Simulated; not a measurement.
# ZnS: the best doping with electrons

Wurtzite-2H (ZnS) (space group P6₃mc, No. 186); a = 3.738 Å and c = 6.143 Å, at 300 K. Bands from the unnamed code (PBE, 18 × 18 × 10 k-points) were interpolated to a fine mesh. Transport follows from them with one relaxation time τ for all states and with bands that stay as they are when carriers are added. The cell was relaxed with LDA.

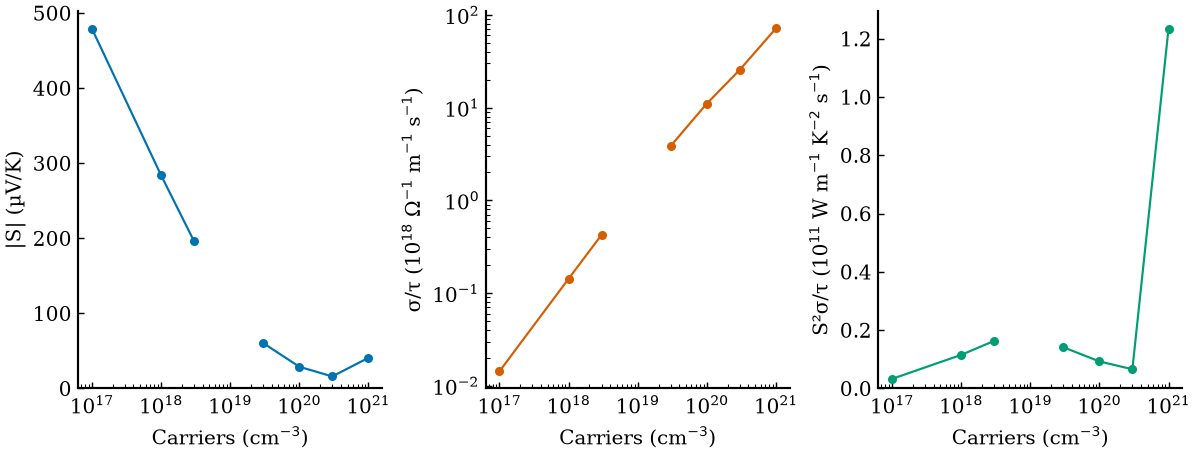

Here S²σ/τ still rises at 10²¹ cm⁻³, the heaviest doping shown, where |S| is 41 µV/K. To turn this into a power factor one needs τ, which these bands don't give: with τ = 10 fs it would be 12 µW cm⁻¹ K⁻². Whether the crystal can be doped that far is another question. Points that the mesh of k-points doesn't resolve are missing. ZnS usually takes another structure.

Unless a measurement is named, the values are calculated.

Measured cost of this study's runs, whether or not they are used above (unnamed code, PBE, ZnS, 4 atoms, k-mesh 9×9×6, cutoff 1080 eV), all on 2 threads of Intel Xeon at 2.60GHz (Ice Lake), shared host:

| run | dense mesh | runs | wall time |
| --- | --- | --- | --- |
| SCF | – | 1 | 15 s |
| SCF, dense-mesh levels and bands, from a saved state | 18×18×10 | 1 | 71 s |
| SCF and states at listed k-points, from a saved state | – | 3 | 19 to 50 s each |
